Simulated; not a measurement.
# Neighbours in NaC, shell by shell

NaC, orthorhombic, space group Immm (No. 71); a = 4.174 Å, b = 5.432 Å and c = 6.371 Å. The picture shows the structure after relaxing cell and atoms with PBE.

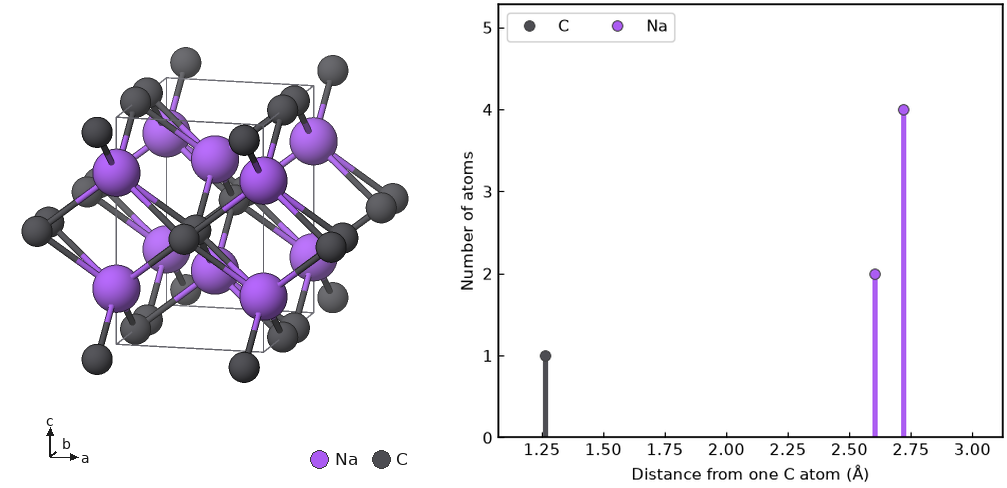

Counting outward from one C, the atoms come in shells: 1 C at 1.26 Å, 2 Na at 2.60 Å and 4 Na at 2.72 Å. These are the distances at which a pair distribution function of the crystal peaks. The nearest atoms are C themselves.

```
distance (Å)  element  atoms
       1.262        C      1
       2.603       Na      2
       2.720       Na      4
```

Run time: 6.3 s on 4 threads of Intel Xeon Platinum 8259CL at 2.50GHz (Skylake/Cascade Lake), shared host (cell relaxation, PBE, NaC, 4 atoms, k-mesh 8×8×8, cutoff 420 eV).
